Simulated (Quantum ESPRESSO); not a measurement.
# Infrared lines of RbH

RbH, cubic, space group Fm3̄m (No. 225), with a = 5.787 Å. The modes were computed with LDA in Quantum ESPRESSO, at the computed lattice constants. Each line is drawn with a width of 10 cm⁻¹, chosen for the plot; the lines are those of transverse modes, and the longitudinal ones of polar modes lie higher.

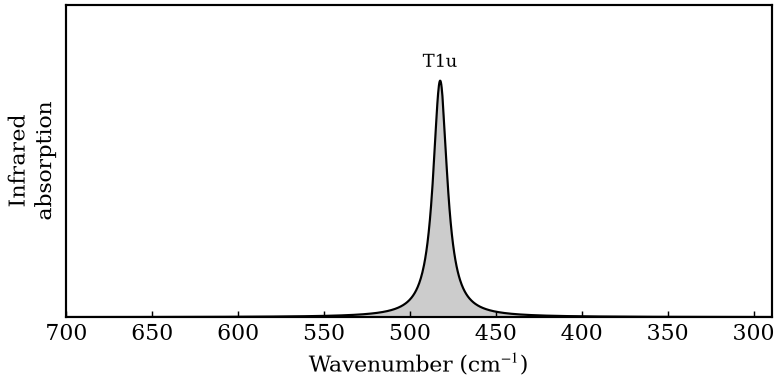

With two atoms in the primitive cell there are 3 optical modes. The two transverse ones lie at 482.4 cm⁻¹; the longitudinal one is lifted by its electric field.

Measured cost of this study's runs, whether or not they are used above (LDA, RbH, 2 atoms, k-mesh 8×8×8, cutoff 74 Ry), on shared hosts:

| program | run | hardware | wall time |
| --- | --- | --- | --- |
| Quantum ESPRESSO's pw.x | SCF | 2 MPI ranks of Intel Xeon Platinum 8488C (Sapphire Rapids) | 7.3 s |
| Quantum ESPRESSO's ph.x | phonons by linear response | 2 MPI ranks of Intel Xeon Platinum 8488C (Sapphire Rapids) | 4.4 min |
| Quantum ESPRESSO's dynmat.x | zone-centre modes, IR and Raman | 1 thread of Intel Xeon Platinum 8488C (Sapphire Rapids) | 0.83 s |

Each time is that of one step. Some steps read the files of earlier runs, which need not all be listed here.

[This study's Quantum ESPRESSO runs used a patched development version (8.0dev).]
